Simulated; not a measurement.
# Geometry relaxation, with input and output: CH₇BF₂Si

- system: CH₇BF₂Si
- method: RKS PBE0-D4/def2-SVP

The input holds or restrains some coordinates. Figures and captions count atoms from 1; the log counts them from 0 in places.

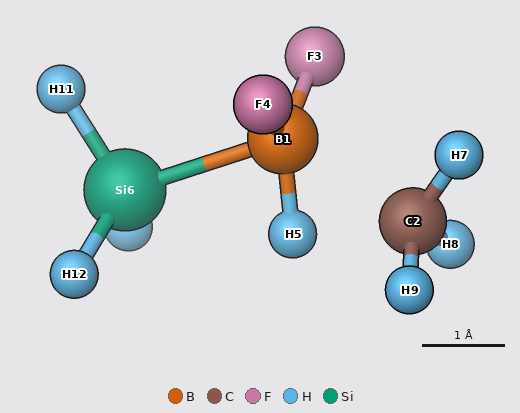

Fig. 1: The structure as given in the input (ball-and-stick view, seen at a tilt; atoms are numbered from 1 in the order of the input). Bond lengths as drawn: B–F 1.37 Å, B–H 1.20 Å, B–Si 2.16 Å, C–H 1.08 Å and H–Si 1.46 Å.

## Input
```yaml
crystal:
  periodic: [false, false, false]
  atoms:
    - {symbol: B, position_ang: [-0.413900, -0.232200, -0.389700]}
    - {symbol: C, position_ang: [0.861800, 0.708400, -1.419800]}
    - {symbol: F, position_ang: [-0.318700, -1.501700, -0.898600]}
    - {symbol: F, position_ang: [-1.584000, 0.409400, -0.704700]}
    - {symbol: H, position_ang: [0.537900, 0.354600, 0.051800]}
    - {symbol: Si, position_ang: [-0.499300, -0.502900, 1.746800]}
    - {symbol: H, position_ang: [0.354000, 0.536800, -2.360700]}
    - {symbol: H, position_ang: [1.838500, 0.241800, -1.442800]}
    - {symbol: H, position_ang: [0.931400, 1.773600, -1.236800]}
    - {symbol: H, position_ang: [0.663200, -1.216300, 2.279500]}
    - {symbol: H, position_ang: [-1.690300, -1.330100, 1.907000]}
    - {symbol: H, position_ang: [-0.680600, 0.758400, 2.468000]}
basis:
  gaussian: {orbitals: def2-SVP}
hamiltonian: {xc: pbe0, dispersion: d4}
relax: {f_tol: 0.04, max_steps: 150, escape_saddle: false, constraints: [{distance: [0, 5]}, {distance: [1, 4]}, {distance: [0, 1]}, {distance: [4, 5]}]}
```

Launched with:
```bash
dft run in.yaml --threads 8 --pin off --events-out ev --progress --plain --max-ram 19148MiB
```

## Output
```
Functional definition: PBE0
  name "PBE0"
  cite "Adamo & Barone, J. Chem. Phys. 110, 6158 (1999) doi:10.1063/1.478522"
  cite "Perdew, Burke & Ernzerhof, Phys. Rev. Lett. 77, 3865 (1996) doi:10.1103/PhysRevLett.77.3865"
  parent pbe
  parameter a = 0.25
  parameter kappa = 0.804
  parameter beta = 0.06672455060314922
  exchange = (1 - a)*pbe_x(kappa = kappa, mu = beta*pi^2/3) + a*exact_x
  correlation = pbe_c(beta = beta)
1162 factors; integrals over basis functions are off by at most 4.1e-4 eV
mean field evaluation 1: about -15116.0706 eV, gradient 4.6e1 eV
mean field evaluation 2: about -15112.6892 eV, gradient 5.9e1 eV
mean field evaluation 4: about -15120.4846 eV, gradient 1.6e0 eV
mean field evaluation 8: about -15120.5369 eV, gradient 9.4e-2 eV
mean field evaluation 16: about -15120.5369 eV, gradient 1.1e-5 eV
mean field -15120.53692563 eV, -555.6694829488 hartree, gradient 1.1e-5 eV, S^2 0.000000; 0 other end points of the search recorded, 0 dependent functions left out
the calculation of the forces begins
reference -15120.53695392 eV, -555.6694839887 hartree; 25, 25 occupied and 84, 84 virtual orbitals, 1162 factors
relax step   1: F+E_penalty+E_count = -15120.71326486 eV  Δ(F+E_penalty+E_count) = +0.000e0 eV  max|allowed force component| = 1.554e0 eV/Å  Δτ_max = 0.0000 Å  (26 SCF iters, accepted)
  distance B 0 - Si 5 held at 2.155274 Å   reaction = -1.4709e0 eV/Å
  distance C 1 - H 4 held at 1.547802 Å   reaction = +2.4193e0 eV/Å
  distance B 0 - C 1 held at 1.890303 Å   reaction = -1.2324e0 eV/Å
  distance H 4 - Si 5 held at 2.164282 Å   reaction = +1.7721e0 eV/Å
these checks for a lower state are left out or cut short: starts, cluster_reference, orbital_swaps, neighbouring_geometries, increment
1162 factors; integrals over basis functions are off by at most 4.7e-4 eV
mean field -15120.69970257 eV, -555.6754648912 hartree, gradient 8.9e-6 eV, S^2 0.000000; 0 other end points of the search recorded, 0 dependent functions left out
the calculation of the forces begins
reference -15120.69973078 eV, -555.6754659277 hartree; 25, 25 occupied and 84, 84 virtual orbitals, 1162 factors
relax step   2: F+E_penalty+E_count = -15120.87643979 eV  Δ(F+E_penalty+E_count) = -1.632e-1 eV  max|allowed force component| = 6.031e-1 eV/Å  Δτ_max = 0.1764 Å  (29 SCF iters, accepted)
  distance B 0 - Si 5 held at 2.155274 Å   reaction = -3.6127e-1 eV/Å
  distance C 1 - H 4 held at 1.547802 Å   reaction = +1.4194e0 eV/Å
  distance B 0 - C 1 held at 1.890303 Å   reaction = -3.3528e-1 eV/Å
  distance H 4 - Si 5 held at 2.164282 Å   reaction = +7.0292e-1 eV/Å
these checks for a lower state are left out or cut short: starts, cluster_reference, orbital_swaps, neighbouring_geometries, increment
1162 factors; integrals over basis functions are off by at most 4.8e-4 eV
mean field -15120.72130764 eV, -555.6762588629 hartree, gradient 6.9e-6 eV, S^2 0.000000; 0 other end points of the search recorded, 0 dependent functions left out
the calculation of the forces begins
reference -15120.72133591 eV, -555.6762599018 hartree; 25, 25 occupied and 84, 84 virtual orbitals, 1162 factors
relax step   3: F+E_penalty+E_count = -15120.89794020 eV  Δ(F+E_penalty+E_count) = -2.150e-2 eV  max|allowed force component| = 2.053e-1 eV/Å  Δτ_max = 0.0436 Å  (29 SCF iters, accepted)
  distance B 0 - Si 5 held at 2.155274 Å   reaction = -4.6778e-1 eV/Å
  distance C 1 - H 4 held at 1.547802 Å   reaction = +1.6361e0 eV/Å
  distance B 0 - C 1 held at 1.890303 Å   reaction = -2.8465e-1 eV/Å
  distance H 4 - Si 5 held at 2.164282 Å   reaction = +6.3703e-1 eV/Å
these checks for a lower state are left out or cut short: starts, cluster_reference, orbital_swaps, neighbouring_geometries, increment
1162 factors; integrals over basis functions are off by at most 4.7e-4 eV
mean field evaluation 32: about -15120.6829 eV, gradient 1.4e-2 eV
mean field -15120.72302355 eV, -555.6763219214 hartree, gradient 2.6e-5 eV, S^2 0.000000; 0 other end points of the search recorded, 0 dependent functions left out
the calculation of the forces begins
reference -15120.72305181 eV, -555.6763229599 hartree; 25, 25 occupied and 84, 84 virtual orbitals, 1162 factors
relax step   4: F+E_penalty+E_count = -15120.89997207 eV  Δ(F+E_penalty+E_count) = -2.032e-3 eV  max|allowed force component| = 3.044e-1 eV/Å  Δτ_max = 0.0210 Å  (29 SCF iters, accepted)
  distance B 0 - Si 5 held at 2.155274 Å   reaction = -1.2875e-1 eV/Å
  distance C 1 - H 4 held at 1.547802 Å   reaction = +1.5435e0 eV/Å
  distance B 0 - C 1 held at 1.890303 Å   reaction = -7.5299e-2 eV/Å
  distance H 4 - Si 5 held at 2.164282 Å   reaction = +5.1120e-1 eV/Å
these checks for a lower state are left out or cut short: starts, cluster_reference, orbital_swaps, neighbouring_geometries, increment
1162 factors; integrals over basis functions are off by at most 4.7e-4 eV
mean field -15120.72654935 eV, -555.6764514922 hartree, gradient 2.6e-5 eV, S^2 0.000000; 0 other end points of the search recorded, 0 dependent functions left out
the calculation of the forces begins
reference -15120.72657763 eV, -555.6764525315 hartree; 25, 25 occupied and 84, 84 virtual orbitals, 1162 factors
relax step   5: F+E_penalty+E_count = -15120.90333923 eV  Δ(F+E_penalty+E_count) = -3.367e-3 eV  max|allowed force component| = 1.037e-2 eV/Å  Δτ_max = 0.0091 Å  (29 SCF iters, accepted)
```

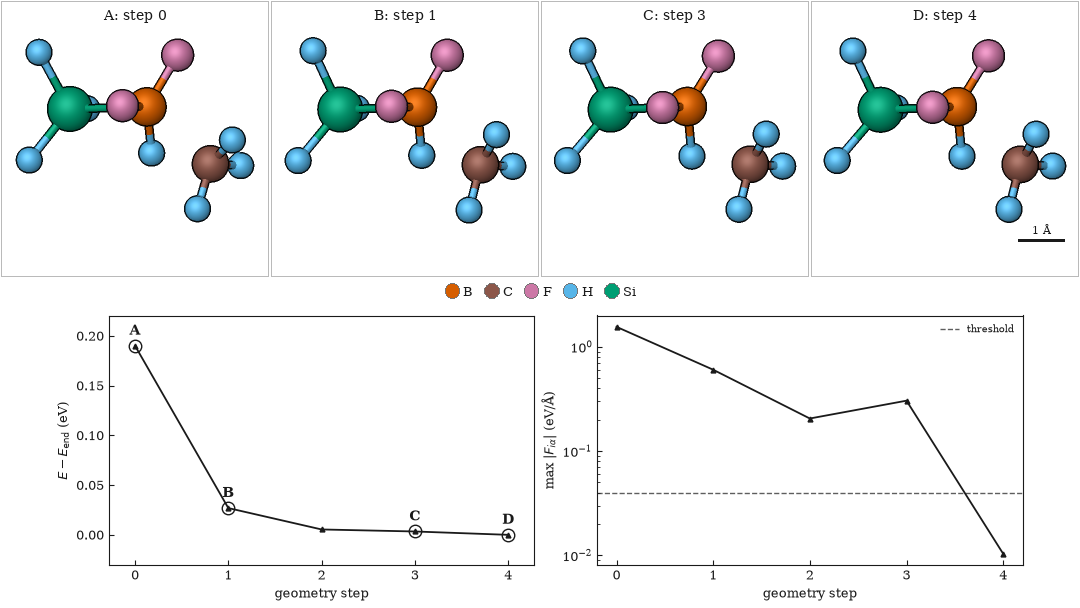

Fig. 2: Frames of the restrained relaxation (ball-and-stick view, seen at a tilt) above the curves, on which the letters mark them (the first geometry is step 0 here and step 1 in the log).

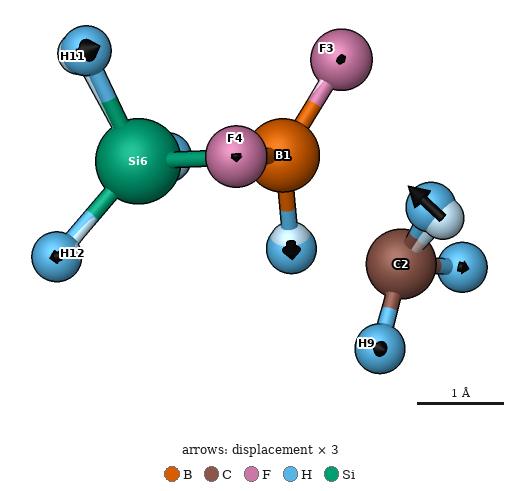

Fig. 3: Start (faint) and end (solid) with the displacements as black arrows, magnified 3 times (ball-and-stick view, seen at a tilt). The two geometries are laid on each other by the best rigid fit. The atom that moves furthest after the best rigid fit is H7 (0.19 Å). Largest moves by element: H 0.19 Å, F 0.03 Å, Si 0.02 Å, C 0.02 Å, B 0.01 Å. Among the contacts that change: B1–H5 1.202 → 1.296 Å, Si6–H10 1.464 → 1.495 Å, C2–H7 1.083 → 1.098 Å, B1–F3 1.371 → 1.366 Å. Among the angles that change: B1–Si6–H11 102.3° → 96.9°, F3–B1–F4 114.0° → 117.1°, B1–Si6–H10 113.0° → 115.2°. After 4 geometry steps the energy has fallen by 0.190 eV. Largest force component: 1.6 eV/Å at the start, 0.01 eV/Å at the end. (Atoms are counted from 1 in the order of the input.)

```
  distance B 0 - Si 5 held at 2.155274 Å   reaction = -2.9764e-1 eV/Å
  distance C 1 - H 4 held at 1.547802 Å   reaction = +1.6389e0 eV/Å
  distance B 0 - C 1 held at 1.890303 Å   reaction = -2.1299e-1 eV/Å
  distance H 4 - Si 5 held at 2.164282 Å   reaction = +6.1199e-1 eV/Å
1162 factors; integrals over basis functions are off by at most 4.7e-4 eV
mean field -15120.72654935 eV, -555.6764514922 hartree, gradient 2.6e-5 eV, S^2 0.000000; 1 other end points of the search recorded, 0 dependent functions left out
the calculation of the forces begins
reference -15120.72657763 eV, -555.6764525315 hartree; 25, 25 occupied and 84, 84 virtual orbitals, 1162 factors
Total energy: -15120.90336751 eV, -555.6829494395 hartree
Atom 0 at    -0.418921    -0.233757    -0.403128 Å, force    -0.130099    -0.063018    -0.175891 eV/Å
Atom 1 at     0.874784     0.712724    -1.404999 Å, force    -0.131448    -0.227633     1.470145 eV/Å
Atom 2 at    -0.290578    -1.498309    -0.903634 Å, force     0.005054    -0.010367    -0.005115 eV/Å
Atom 3 at    -1.568805     0.440751    -0.703154 Å, force    -0.006181     0.008160    -0.002848 eV/Å
Atom 4 at     0.604677     0.392952     0.085129 Å, force    -0.027011     0.083342    -1.110678 eV/Å
Atom 5 at    -0.481332    -0.489919     1.735958 Å, force     0.296866     0.212275    -0.166257 eV/Å
Atom 6 at     0.234820     0.434072    -2.252131 Å, force     0.000070    -0.002020     0.000061 eV/Å
Atom 7 at     1.863985     0.246585    -1.480433 Å, force    -0.003809    -0.001240    -0.001521 eV/Å
Atom 8 at     0.922532     1.802098    -1.289975 Å, force    -0.005956    -0.002277    -0.000957 eV/Å
Atom 9 at     0.666866    -1.247269     2.320552 Å, force     0.000691     0.002590    -0.003576 eV/Å
Atom 10 at    -1.716398    -1.327799     1.780426 Å, force    -0.001562    -0.000129    -0.000098 eV/Å
Atom 11 at    -0.691629     0.767670     2.515391 Å, force     0.003385     0.000317    -0.003265 eV/Å
Dipole moment:     0.480291     0.315286     0.009623 e Å
```

## Trajectory as extended XYZ (Å, eV, eV/Å), 5 frames, from step=1 to step=5
```
12
Properties=species:S:1:pos:R:3:forces:R:3 step=1 energy=-15120.71327
B    -0.4139   -0.2322   -0.3897   -1.6912  -0.9543  -1.6111
C     0.8618    0.7084   -1.4198   -0.0364  -0.2289   1.7087
F    -0.3187   -1.5017   -0.8986    0.1719  -0.1323   0.1101
F    -1.5840    0.4094   -0.7047   -0.0448   0.1917   0.1517
H     0.5379    0.3546    0.0518    1.2111   0.8171  -0.1088
Si   -0.4993   -0.5029    1.7468    0.6512   0.5038  -0.6584
H     0.3540    0.5368   -2.3607   -0.6739  -0.3658  -0.1933
H     1.8385    0.2418   -1.4428    0.4890  -0.2097   0.0622
H     0.9314    1.7736   -1.2368    0.0586   0.5089   0.1426
H     0.6632   -1.2163    2.2795    0.4640  -0.2667   0.2283
H    -1.6903   -1.3301    1.9070   -0.5461  -0.3575  -0.1343
H    -0.6806    0.7584    2.4680   -0.0533   0.4937   0.3023
12
Properties=species:S:1:pos:R:3:forces:R:3 step=2 energy=-15120.87644
B    -0.4068   -0.2270   -0.3975   -0.8184  -0.5003  -0.4822
C     0.8840    0.7184   -1.4040   -0.5885  -0.4471   1.0209
F    -0.3086   -1.5083   -0.8778    0.1594   0.1536  -0.0293
F    -1.5837    0.4194   -0.6795    0.1968   0.0947  -0.0385
H     0.5847    0.3821    0.0769    0.4297   0.3350  -0.6249
Si   -0.4885   -0.4940    1.7396    0.3984   0.3020  -0.4039
H     0.2354    0.4484   -2.2647    0.2765   0.1287   0.3028
H     1.8705    0.2491   -1.4784    0.0072  -0.0676   0.0061
H     0.9460    1.8050   -1.2768   -0.0627   0.0226   0.0125
H     0.6734   -1.2330    2.2981    0.0816  -0.0900   0.1048
H    -1.7178   -1.3330    1.7736   -0.0384  -0.0261   0.0112
H    -0.6887    0.7726    2.4904   -0.0415   0.0945   0.1206
12
Properties=species:S:1:pos:R:3:forces:R:3 step=3 energy=-15120.89794
B    -0.4163   -0.2335   -0.3970   -0.3671  -0.1930  -0.4987
C     0.8728    0.7114   -1.4062   -0.2226  -0.2612   1.3452
F    -0.2914   -1.4965   -0.9156    0.0339   0.1038   0.1612
F    -1.5691    0.4371   -0.7166    0.1197  -0.0298   0.1489
H     0.6017    0.3920    0.0838    0.0728   0.1468  -1.0934
Si   -0.4759   -0.4862    1.7426    0.2313   0.1707  -0.1984
H     0.2248    0.4380   -2.2583    0.1517   0.0634   0.2053
H     1.8597    0.2381   -1.4794   -0.0267   0.0203  -0.0193
H     0.9266    1.8002   -1.2804   -0.0008  -0.0299  -0.0314
H     0.6702   -1.2425    2.3341   -0.0072   0.0074  -0.0268
H    -1.7110   -1.3265    1.7667    0.0124   0.0062   0.0342
H    -0.6923    0.7683    2.5263    0.0026  -0.0047  -0.0269
12
Properties=species:S:1:pos:R:3:forces:R:3 step=4 energy=-15120.89997
B    -0.4214   -0.2352   -0.4051    0.1353   0.0985   0.0470
C     0.8731    0.7117   -1.4056   -0.0755  -0.1947   1.4944
F    -0.2871   -1.4933   -0.8974   -0.0125  -0.3044  -0.1546
F    -1.5617    0.4423   -0.6976   -0.2881   0.1217  -0.1071
H     0.6040    0.3920    0.0848   -0.0489   0.0690  -1.1123
Si   -0.4839   -0.4915    1.7340    0.3348   0.2355  -0.1393
H     0.2361    0.4326   -2.2539   -0.0168  -0.0106  -0.0155
H     1.8639    0.2481   -1.4795   -0.0105  -0.0005  -0.0057
H     0.9198    1.8013   -1.2904   -0.0080  -0.0074  -0.0072
H     0.6668   -1.2473    2.3169   -0.0111  -0.0031   0.0018
H    -1.7198   -1.3290    1.7812    0.0067   0.0056  -0.0026
H    -0.6898    0.7679    2.5125   -0.0055  -0.0095   0.0010
12
Properties=species:S:1:pos:R:3:forces:R:3 step=5 energy=-15120.90334
B    -0.4189   -0.2338   -0.4031   -0.1301  -0.0630  -0.1759
C     0.8748    0.7127   -1.4050   -0.1314  -0.2276   1.4701
F    -0.2906   -1.4983   -0.9036    0.0051  -0.0104  -0.0051
F    -1.5688    0.4408   -0.7032   -0.0062   0.0082  -0.0028
H     0.6047    0.3930    0.0851   -0.0270   0.0833  -1.1107
Si   -0.4813   -0.4899    1.7360    0.2969   0.2123  -0.1663
H     0.2348    0.4341   -2.2521    0.0001  -0.0020   0.0001
H     1.8640    0.2466   -1.4804   -0.0038  -0.0012  -0.0015
H     0.9225    1.8021   -1.2900   -0.0060  -0.0023  -0.0010
H     0.6669   -1.2473    2.3206    0.0007   0.0026  -0.0036
H    -1.7164   -1.3278    1.7804   -0.0016  -0.0001  -0.0001
H    -0.6916    0.7677    2.5154    0.0034   0.0003  -0.0033
```

## Summary

- outcome: converged under the restraints of the input
- total energy: −15120.9034 eV
- mean-field energy: −15120.7266 eV
- dispersion energy: −0.1768 eV
- SCF solution under orbital rotations: stable
- largest force (length of the vector) at the end, held atoms and coordinates included: 1.493 eV/Å
- dipole moment: 2.76 D
- hardware: 8 threads of AMD EPYC, 31 GiB of memory available, shared host
- wall time: 6.5 s (CPU time 40 s)
- peak memory: 0.26 GiB
